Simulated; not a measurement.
# Counting the atoms in a cell of ZrCu

ZrCu (space group Cmmm, No. 65), with a = 6.452 Å, b = 12.825 Å and c = 3.242 Å. Cell and atoms were relaxed with PBEsol.

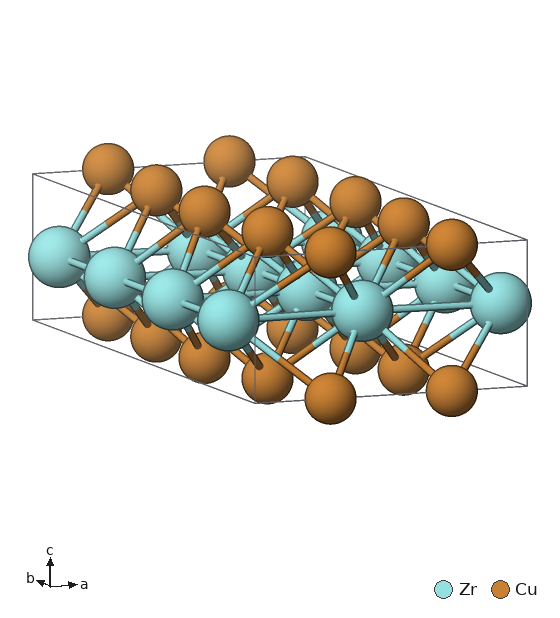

An atom on a face belongs half to this cell, one on an edge a quarter and one at a corner an eighth, since the neighbouring cells share it. That gives:

| element | place | drawn | share of each | atoms |
| --- | --- | --- | --- | --- |
| Zr | on a face | 8 | 1/2 | 4 |
| Zr | inside | 4 | 1 | 4 |
| Cu | on an edge | 8 | 1/4 | 2 |
| Cu | on a face | 12 | 1/2 | 6 |

So the cell holds 8 Zr and 8 Cu, which is eight formula units of ZrCu.

Its volume is 268.28 Å³ and the atoms in it weigh 1238.16 u, so the density is 1238.16 × 1.6605 / 268.28 = 7.66 g/cm³.

Whether ZrCu takes this structure at room conditions isn't tested here.

Measured cost: 1.9 min on 4 threads of Arm Neoverse V1, shared host (cell relaxation, PBEsol, ZrCu, 8 atoms, k-mesh 12×6×6, cutoff 420 eV).
